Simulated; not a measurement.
## Field-gradient calculation of Mo3Si

The run: field-gradient calculation of Mo3Si (Pm-3n, 8 atoms in the cell). Method and program: DFT, PBE, plane waves, PAW, no spin polarisation.

The structure derives from an entry of the Crystallography Open Database. Figures and captions count atoms from 1; the log counts them from 0 in places.

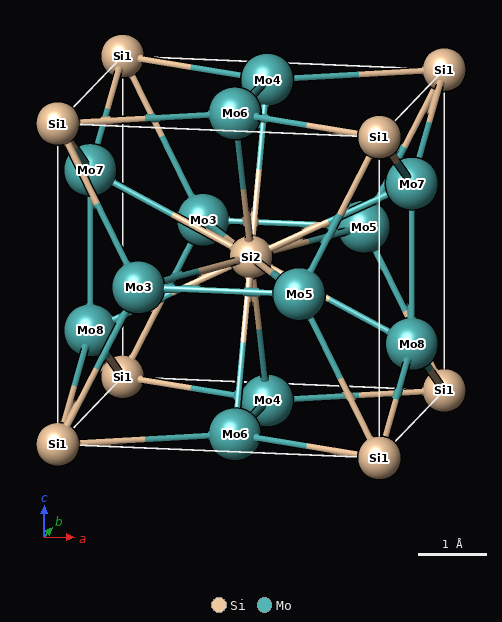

**Figure 1.** The structure as given in the input (ball-and-stick view of the cell of the calculation, seen slightly off an axis; atoms are numbered from 1 in the order of the input). Near neighbours in the crystal (not all of them lie inside the picture): Si has 12 Mo at 2.73 Å; Mo has 2 Mo at 2.44 Å and 4 Si at 2.73 Å.

Key numbers

```tsv
quantity	value
outcome	converged
space group (tolerance 0.01 Å)	Pm-3n (223)
electrons treated	92
free energy	−31010.3297 eV
Fermi energy	19.751 eV
pressure	2.43 GPa
field gradient V_zz (10²¹ V/m²)	Si 0.0000, Si 0.0000, Mo 4.82, Mo 4.82, Mo 4.82, Mo 4.82, Mo 4.82, Mo 4.82
largest force (length of the vector)	under 0.001 eV/Å
hardware	1 thread of Arm Neoverse V2, 112 GiB of memory available, shared host
wall time	12 s
peak memory	0.47 GiB
```

Remarks

Settings chosen away from the usual ones: scf.mixing.preconditioner = "ldos". The program warns: the field gradients leave out spin–orbit coupling.

Input file
```yaml
crystal:
  lattice:
    - [4.889, 0.0, 0.0]
    - [0.0, 4.889, 0.0]
    - [0.0, 0.0, 4.889]
  atoms:
    - { symbol: Si, position: [0.0, 0.0, 0.0] }
    - { symbol: Si, position: [0.5, 0.5, 0.5] }
    - { symbol: Mo, position: [0.25, 0.0, 0.5] }
    - { symbol: Mo, position: [0.5, 0.75, 0.0] }
    - { symbol: Mo, position: [0.75, 0.0, 0.5] }
    - { symbol: Mo, position: [0.5, 0.25, 0.0] }
    - { symbol: Mo, position: [0.0, 0.5, 0.75] }
    - { symbol: Mo, position: [0.0, 0.5, 0.25] }
kpoints:
  mp_grid: { grid: [7, 7, 7] }
scf:
  occupations: { method: fermi_dirac, width: 0.05 }
  mixing: { preconditioner: ldos }
hamiltonian:
  xc: pbe
  pseudopotentials: { kind: paw }
output:
  forces: true
  stress: true
  populations: true
  efg: { quadrupole_moments_barn: { Mo: -0.022 }, contact_densities: true }
  write_density: true
  write_potential: true
  elf: true
  volumetric_format: npy
```

Command:
```bash
dft run input.yaml --threads 1 --pin off --max-ram 3072MiB --backend cpu --events-out ev --progress --plain --runs-dir out
```

The program's output
```
Mo: output.efg is read without spin–orbit coupling, which moves field gradients at and beside such atoms by some per cent and up to a factor of two; PAW files take it under magnetization.noncollinear and magnetization.spin_orbit
Engine: dft, aarch64-unknown-linux-gnu
Pseudopotentials: kind: paw
Pseudopotential: Si, paw, valence charge 4, recommended cutoff 420 eV (normal), Si.paw
Pseudopotential: Mo, paw, valence charge 14, recommended cutoff 420 eV (normal), Mo.paw
Functional definition: PBE
  parameter kappa = 0.804
  parameter beta = 0.06672455060314922
  exchange = pbe_x(kappa = kappa, mu = beta*pi^2/3)
  correlation = pbe_c(beta = beta)
Crystal: 8 atoms, lattice volume = 116.858 Å³
Basis set: ecut = 420 eV, 2301 PW (Γ), exchange–correlation on 72×72×72 points (8 copies of the dense FFT grid, shifted against one another)
Bands: 56, of which v1, the nominal top of the filled ones, is band 46 counted from 1 (45 counted from 0)
Symmetry: 48 space group operations
Space group: Pm-3n (ITA 223), of the structure as read, at distance tolerance 4.9e-5 Å
k-points: 20 of 343
Non-local potential: Si, projectors of the file, l = 0: 2, l = 1: 2, l = 2: 2
Non-local potential: Mo, projectors of the file, l = 0: 3, l = 1: 2, l = 2: 2, l = 3: 1
PAW form: soft (Blöchl's): semilocal exchange-correlation on the pseudo side does not see the compensation charge
PAW one-centre angular grid: Si, 110 points (default); XC on 64 Gauss nodes
PAW one-centre angular grid: Mo, 590 points (default); XC on 64 Gauss nodes
Initial density: superposition of atomic densities (neutral atoms: chi_scale 0, normalization atom), corrected by the library's trained network
Initial wavefunctions: pseudopotential atomic-orbital guess
Functional: x = pbe(κ = 0.804, μ = 0.2195149727645171), c = pbe(β = 0.06672455060314922)
SCF iter   1: F=—  HF=-31010.328106 eV  |F-HF|=—  |Δ(HF+E_count)|=         —  Δρ=3.82e-3  dr2=8.46e-3  ethr=1.77e-3  ⟨swp⟩=5.8  Hψ=3893  notcnv=0
SCF iter   2: F=—  HF=-31010.330045 eV  |F-HF|=—  |Δ(HF+E_count)|=   1.94e-3  Δρ=1.23e-3  dr2=1.06e-3  ethr=9.19e-6  ⟨swp⟩=2.3  Hψ=2146  notcnv=0  defer=1
SCF iter   3: F=—  HF=-31010.329730 eV  |F-HF|=—  |Δ(HF+E_count)|=   3.14e-4  Δρ=2.48e-4  dr2=5.09e-5  ethr=1.15e-6  ⟨swp⟩=2.0  Hψ=1996  notcnv=0  defer=1
SCF iter   4: F=—  HF=-31010.329715 eV  |F-HF|=—  |Δ(HF+E_count)|=   1.57e-5  Δρ=4.43e-5  dr2=1.70e-6  ethr=5.53e-8  ⟨swp⟩=2.2  Hψ=1668  notcnv=0  defer=1
iter 5 did not close the SCF: its close was put off for the readings that it lacked (scf_convergence_deferred on its scf_iter line)
SCF iter   5: F=-31010.329714 eV  HF=-31010.329714 eV  |F-HF|=8.10e-9  |Δ(HF+E_count)|=   2.66e-7  Δρ=9.84e-6  dr2=4.28e-8  ethr=1.85e-9  ⟨swp⟩=2.1  Hψ=1932  notcnv=0  defer=1
SCF iter   6: F=-31010.329715 eV  HF=-31010.329715 eV  |F-HF|=1.48e-9  |Δ(HF+E_count)|=   2.12e-8  Δρ=1.84e-6  dr2=7.74e-10  ethr=4.66e-11  ⟨swp⟩=8.2  Hψ=6498  notcnv=0
SCF 1 converged in 6 iterations: F = -31010.329715 eV  dr2 = 7.74e-10
  greatest PAW one-centre occupation: 0.998 electrons in one spin orbital (limit 2), on the Mo atom at site 7 (counted from 0), in its partial waves of l = 0
```

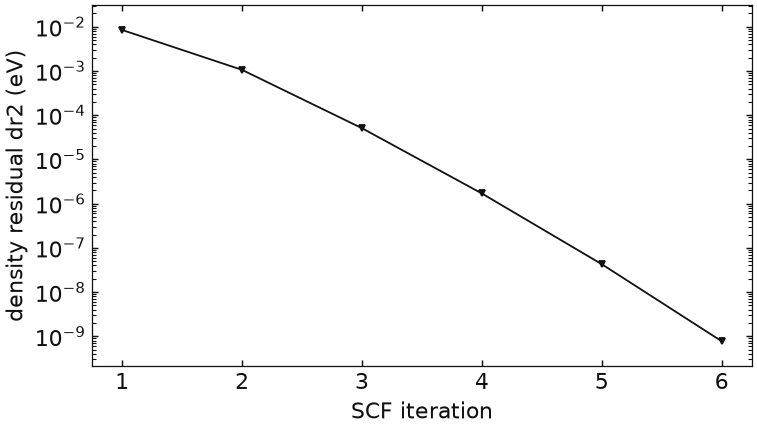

**Figure 2.** Convergence of the self-consistent field: density residual dr2 against the SCF iteration. The residual falls at every step.

```
SCF converged after 6 iterations
Free energy (F): -31010.329715 eV
Harris-Foulkes:  -31010.329715 eV  (|F-HF|=1.48e-9)
Internal energy: -31010.299776 eV  (E = F + TS)
E sigma→0 (E₀):  -31010.314745 eV
Entropy (-TS):   -0.029939 eV (-3.742 meV/atom)
Fermi energy:    19.750834 eV
--- Per-component energies (eV) ---
  E_band       = -343.920184
  E_kinetic    = 2746.055484
  E_local      = -5517.035309  (includes V_loc(G=0)·N_el)
  E_nonlocal   = 908.659815
  E_hartree    = 1933.478402
  E_xc         = -1218.353057
  E_vxc        = -1477.298975  (∫ρ·V_xc dr)
  E_paw        = -20235.072803  (= ΣΔE_a)
  E_vpaw       = -871.258524  (= ΣTr[D̂ρ^β])
  E_aug_tail   = 0.000337  (compensation charges beyond the density's cutoff)
  E_ewald      = -9628.032645
  E_smearing   = -0.029939  (= −TS)
  E_closure    = 0.000000  (closes the sum)
  Σ components = -31010.329715   (vs F -31010.329715, Δ=0.00e0)
--- Forces (eV/Å), atoms counted from 1 ---
  atom   1  Si    -0.00000000     0.00000000     0.00000000
  atom   2  Si    -0.00000000     0.00000000     0.00000000
  atom   3  Mo     0.00000000     0.00000000     0.00000000
  atom   4  Mo    -0.00000000     0.00000000     0.00000000
  atom   5  Mo     0.00000000    -0.00000000     0.00000000
  atom   6  Mo     0.00000000    -0.00000000     0.00000000
  atom   7  Mo     0.00000000     0.00000000     0.00000000
  atom   8  Mo     0.00000000     0.00000000    -0.00000000
  max |Σ_I F_I| component: 1.65e-17 eV/Å
--- Stress (GPa, compression-positive) ---
        2.427243       0.000000       0.000000
        0.000000       2.427243       0.000000
        0.000000       0.000000       2.427243
  P = ⅓ Tr σ = 2.4272 GPa (24.272 kbar)
--- PAW observables at the nuclei: V_zz in 10²¹ V/m², potentials from the cell's mean, atoms counted from 1 ---
  atom   1  Si V_zz =    -0.000000   η = 0.0000   by run symmetry: forbidden
            electrostatic potential = -1372.051961 V   contact ρ = 12808.162573 e/Å³
  atom   2  Si V_zz =    +0.000000   η = 0.0000   by run symmetry: forbidden
            electrostatic potential = -1372.051961 V   contact ρ = 12808.162573 e/Å³
  atom   3  Mo V_zz =    +4.822641   η = 0.0000   by run symmetry: allowed   C_q = -2.5654 MHz
            electrostatic potential = -6361.563244 V   contact ρ = 595261.555522 e/Å³
  atom   4  Mo V_zz =    +4.822641   η = 0.0000   by run symmetry: allowed   C_q = -2.5654 MHz
            electrostatic potential = -6361.563244 V   contact ρ = 595261.555522 e/Å³
  atom   5  Mo V_zz =    +4.822641   η = 0.0000   by run symmetry: allowed   C_q = -2.5654 MHz
            electrostatic potential = -6361.563244 V   contact ρ = 595261.555522 e/Å³
  atom   6  Mo V_zz =    +4.822641   η = 0.0000   by run symmetry: allowed   C_q = -2.5654 MHz
            electrostatic potential = -6361.563244 V   contact ρ = 595261.555522 e/Å³
  atom   7  Mo V_zz =    +4.822641   η = 0.0000   by run symmetry: allowed   C_q = -2.5654 MHz
            electrostatic potential = -6361.563244 V   contact ρ = 595261.555522 e/Å³
  atom   8  Mo V_zz =    +4.822641   η = 0.0000   by run symmetry: allowed   C_q = -2.5654 MHz
            electrostatic potential = -6361.563244 V   contact ρ = 595261.555522 e/Å³
--- Band table (eV; the first three rows and the last of 20) ---
  k-point 0: bands = ["-41.5335", "-41.4181", "-41.4181", "-41.0877", "-41.0877", "-41.0877", "-16.7660", "-16.7660", "-16.5626", "-15.7717", "-15.7717", "-15.7717", "-15.2748", "-15.2748", "-15.2748", "-15.2468", "-15.2468", "-15.2468", "-15.1189", "-15.1189", "-15.1189", "-14.3672", "-14.3672", "-14.3672", "9.2147", "10.8221", "14.3782", "14.3782", "14.3782", "14.8205", "14.8205", "14.8205", "15.1025", "15.1025", "15.5598", "16.7382", "16.7382", "16.7382", "16.7675", "17.5798", "17.5798", "17.5798", "18.1781", "18.1781", "20.9907", "20.9907", "20.9907", "21.8032", "22.1088", "22.1088", "22.3822", "22.3822", "22.3822", "22.4591", "22.4591", "22.4591"]
  k-point 1: bands = ["-41.5242", "-41.4224", "-41.4058", "-41.1061", "-41.0877", "-41.0877", "-16.7621", "-16.7146", "-16.5201", "-15.7684", "-15.7684", "-15.7417", "-15.3146", "-15.3146", "-15.2709", "-15.2672", "-15.2013", "-15.2013", "-15.1281", "-15.1281", "-15.1267", "-14.4948", "-14.3675", "-14.3675", "9.3472", "10.7759", "14.4112", "14.4434", "14.4434", "14.6362", "14.9028", "14.9028", "15.0169", "15.4929", "15.7248", "16.3912", "16.5930", "16.5930", "16.8252", "17.5685", "17.7289", "17.7289", "18.2545", "18.2941", "20.6820", "20.8638", "20.8638", "21.7791", "21.9028", "21.9828", "22.1879", "22.1879", "22.2893", "22.3592", "22.3592", "22.5547"]
  k-point 2: bands = ["-41.5020", "-41.4347", "-41.3676", "-41.1571", "-41.0877", "-41.0877", "-16.7506", "-16.6889", "-16.2743", "-15.7614", "-15.7614", "-15.6612", "-15.3472", "-15.3472", "-15.3393", "-15.2458", "-15.1634", "-15.1634", "-15.1486", "-15.1407", "-15.1407", "-14.8436", "-14.3682", "-14.3682", "9.7018", "10.6649", "13.9008", "14.5281", "14.6120", "14.6120", "15.0585", "15.0585", "15.4101", "15.7767", "15.9945", "16.4864", "16.5001", "16.5001", "16.9828", "17.5163", "17.7568", "17.7568", "18.3067", "18.4317", "19.7761", "20.6655", "20.6655", "21.4177", "21.5741", "21.7504", "21.7504", "21.7713", "22.0164", "22.2900", "22.2900", "22.6669"]
  k-point 19: bands = ["-41.3271", "-41.3118", "-41.3118", "-41.2370", "-41.2370", "-41.2275", "-15.9047", "-15.9047", "-15.8849", "-15.6682", "-15.6673", "-15.5158", "-15.5158", "-15.4582", "-15.3322", "-15.2896", "-15.2896", "-15.2279", "-15.2279", "-15.1926", "-15.1848", "-15.1848", "-15.1796", "-15.1796", "11.0646", "11.0791", "14.5263", "14.6827", "14.6827", "15.2204", "15.2204", "15.4305", "16.3400", "16.3643", "16.3643", "16.7297", "16.7297", "16.9404", "18.0134", "18.0134", "18.0833", "18.0833", "18.1399", "18.1399", "18.1643", "18.5276", "19.0226", "19.0226", "20.8626", "20.8626", "21.0266", "21.0785", "21.3751", "21.4123", "21.4123", "21.7434"]
--- Löwdin populations: 8 sites ---
  site symbol       q [e]
     0     Si      4.0899
     1     Si      4.0899
     2     Mo     13.8780
     3     Mo     13.8780
     4     Mo     13.8780
     5     Mo     13.8780
     6     Mo     13.8780
     7     Mo     13.8780
  spilling = 0.006001 (of n_electrons = 92.000000)
```

File populations.tsv
```
# site	symbol	l	j	q
# orbitals = lowdin
# n_electrons = 92.000000
# spilling = 0.006001
0	Si	0_3S	-	1.160313
0	Si	1_3P	-	2.929593
1	Si	0_3S	-	1.160313
1	Si	1_3P	-	2.929593
2	Mo	0_4S	-	1.937699
2	Mo	0_5S	-	0.567765
2	Mo	1_4P	-	5.980049
2	Mo	2_4D	-	5.392496
3	Mo	0_4S	-	1.937699
3	Mo	0_5S	-	0.567765
3	Mo	1_4P	-	5.980049
3	Mo	2_4D	-	5.392496
4	Mo	0_4S	-	1.937699
4	Mo	0_5S	-	0.567765
4	Mo	1_4P	-	5.980049
4	Mo	2_4D	-	5.392496
5	Mo	0_4S	-	1.937699
5	Mo	0_5S	-	0.567765
5	Mo	1_4P	-	5.980049
5	Mo	2_4D	-	5.392496
6	Mo	0_4S	-	1.937699
6	Mo	0_5S	-	0.567765
6	Mo	1_4P	-	5.980049
6	Mo	2_4D	-	5.392496
7	Mo	0_4S	-	1.937699
7	Mo	0_5S	-	0.567765
7	Mo	1_4P	-	5.980049
7	Mo	2_4D	-	5.392496
```

File v_z.tsv
```
# z_ang	v_es[eV]	v_tot[eV]
# format = dft-planar-average/11
# xc	pbe
# density_cutoff_ev	1680
# datasets	Si=:simpson_from_first_knot:soft	Mo=:simpson_from_first_knot:soft
# lattice	4.889000000	0.000000000	0.000000000
# lattice	0.000000000	4.889000000	0.000000000
# lattice	0.000000000	0.000000000	4.889000000
# sites	8
# site	14	0.000000000	0.000000000	0.000000000
# site	14	2.444500000	2.444500000	2.444500000
# site	42	1.222250000	0.000000000	2.444500000
# site	42	2.444500000	3.666750000	0.000000000
# site	42	3.666750000	0.000000000	2.444500000
# site	42	2.444500000	1.222250000	0.000000000
# site	42	0.000000000	2.444500000	3.666750000
# site	42	0.000000000	2.444500000	1.222250000
0.000000	6.409439e-1	-1.376040e1
0.135806	1.143260e0	-1.314433e1
0.271611	2.522629e0	-1.145602e1
0.407417	4.486219e0	-9.043016e0
0.543222	6.706165e0	-6.317300e0
0.679028	8.838690e0	-3.756005e0
0.814833	1.050548e1	-1.776914e0
0.950639	1.150498e1	-5.756041e-1
1.086444	1.195387e1	-6.443380e-2
1.222250	1.206644e1	4.370329e-2
1.358056	1.195387e1	-6.443380e-2
1.493861	1.150498e1	-5.756041e-1
1.629667	1.050548e1	-1.776914e0
1.765472	8.838690e0	-3.756005e0
1.901278	6.706165e0	-6.317300e0
2.037083	4.486219e0	-9.043016e0
2.172889	2.522629e0	-1.145602e1
2.308694	1.143260e0	-1.314433e1
2.444500	6.409439e-1	-1.376040e1
2.580306	1.143260e0	-1.314433e1
2.716111	2.522629e0	-1.145602e1
2.851917	4.486219e0	-9.043016e0
2.987722	6.706165e0	-6.317300e0
3.123528	8.838690e0	-3.756005e0
3.259333	1.050548e1	-1.776914e0
3.395139	1.150498e1	-5.756041e-1
3.530944	1.195387e1	-6.443380e-2
3.666750	1.206644e1	4.370329e-2
3.802556	1.195387e1	-6.443380e-2
3.938361	1.150498e1	-5.756041e-1
4.074167	1.050548e1	-1.776914e0
4.209972	8.838690e0	-3.756005e0
4.345778	6.706165e0	-6.317300e0
4.481583	4.486219e0	-9.043016e0
4.617389	2.522629e0	-1.145602e1
4.753194	1.143260e0	-1.314433e1
```

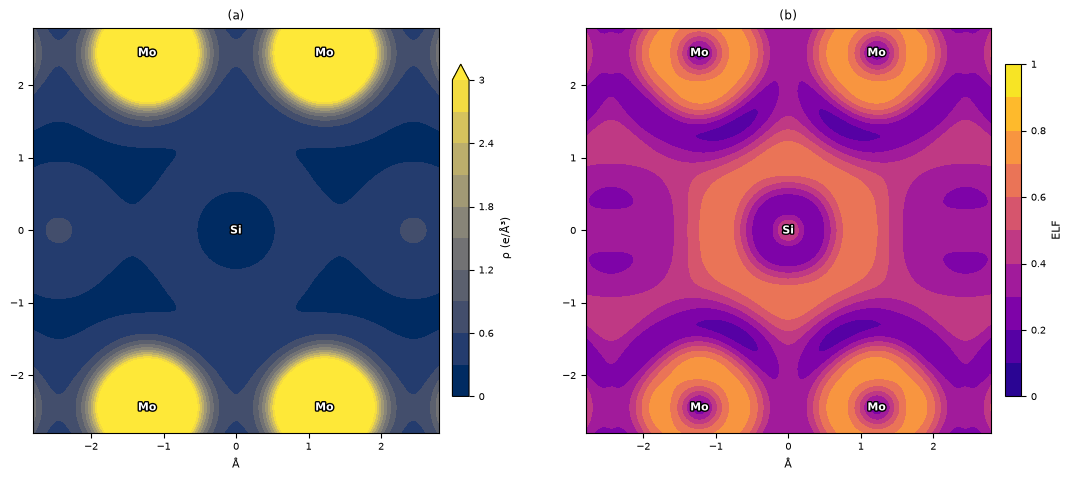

**Figure 3.** (a) valence charge density (pseudo); (b) ELF on the (100) plane of the conventional cell. Mo–Mo (2.44 Å): ρ at the midpoint is about 0.63 e/Å³; the ELF is about 0.30 at the midpoint; no localised pair between them. Si–Mo (2.73 Å): ρ at the midpoint is about 0.31 e/Å³; the ELF is about 0.30 at the midpoint. Away from the nuclei the density in this plane falls to 0.26 e/Å³ at its lowest. The strong features right at Mo lie inside the PAW spheres (semicore, d or f shells) and say nothing about bonding. Core electrons are frozen (PAW), so the fields are smoothed inside the atomic spheres.

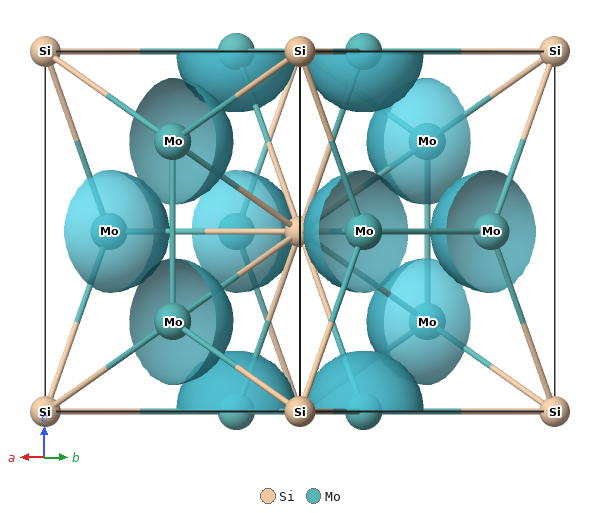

**Figure 4.** Isosurface of the valence charge density (pseudo) at 1.5 e/Å³ (cyan), seen along [110]. Sticks mark near contacts. The outline is the cell set on symmetry axes. At this value the density breaks into separate islands; it holds about 55 % of the electrons treated as valence (semicore included). It is pinched off along the Mo–Mo (2.44 Å) and Si–Mo (2.73 Å) contacts. On the grid the lowest density along these lines, outside the cores, is 0.63 e/Å³ (Mo–Mo, 2.44 Å) and 0.31 e/Å³ (Si–Mo, 2.73 Å).

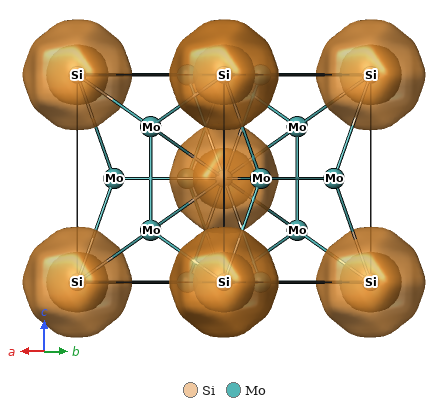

**Figure 5.** Isosurface of the ELF at 0.55 (orange), seen along [110]. Core shells and regions of very low density are left out. Sticks mark near contacts. The outline is the cell set on symmetry axes. Profiles from the grid: Mo–Mo (2.44 Å): the ELF is about 0.30 at the midpoint (no shared electron pair). Si–Mo (2.73 Å): the ELF is about 0.30 at the midpoint.
